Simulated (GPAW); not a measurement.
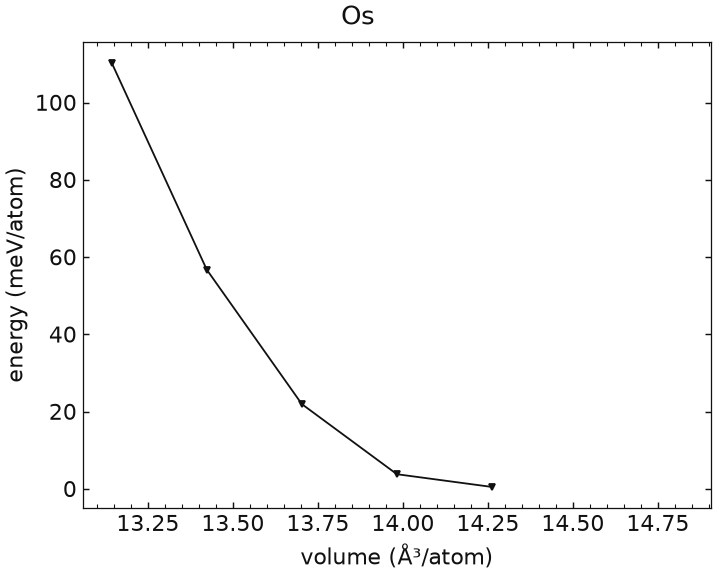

The plot gives the computed energy against volume for Os, space group P6_3/mmc (No. 194).

Starting cell:
```xyz
2
Lattice="2.7341 0.0000 0.0000 -1.3671 2.3678 0.0000 0.0000 0.0000 4.3197" Properties=species:S:1:pos:R:3 pbc="T T T"
Os    1.3671    0.7893    3.2398
Os    0.0000    1.5785    1.0799
```

How it was computed, with GPAW 26.7.0: PAW DFT in plane waves, on a grid or in atomic orbitals, no spin polarisation; energies at scaled volumes of the given cell, shape and fractions fixed, counted from the fit's minimum, third-order Birch-Murnaghan fit. Level: PBE.

```
         setting                                 value
          k mesh                                 8×8×5
     occupations                           Fermi–Dirac
  smearing width                               0.05 eV
      potentials  GPAW PAW data sets (gpaw data 1.2.1)
program settings                              basis fd
```

The points at volume 14.54 Å³/atom and 14.82 Å³/atom are left out of the plot. What values does the calculation give there?

```tsv
volume (Å³/atom)	energy (meV/atom)
14.54	10
14.82	32
```

Limits of the calculation: coarse k mesh; grid eggbox errors; shape and atomic fractions are frozen while scaling, which makes layered, chain and framework solids too stiff.

The PBE equation of state behind this (2 atoms in its input) took 13 min of wall time on one thread of Intel Xeon 6975P-C (Granite Rapids). The host was shared with other jobs.
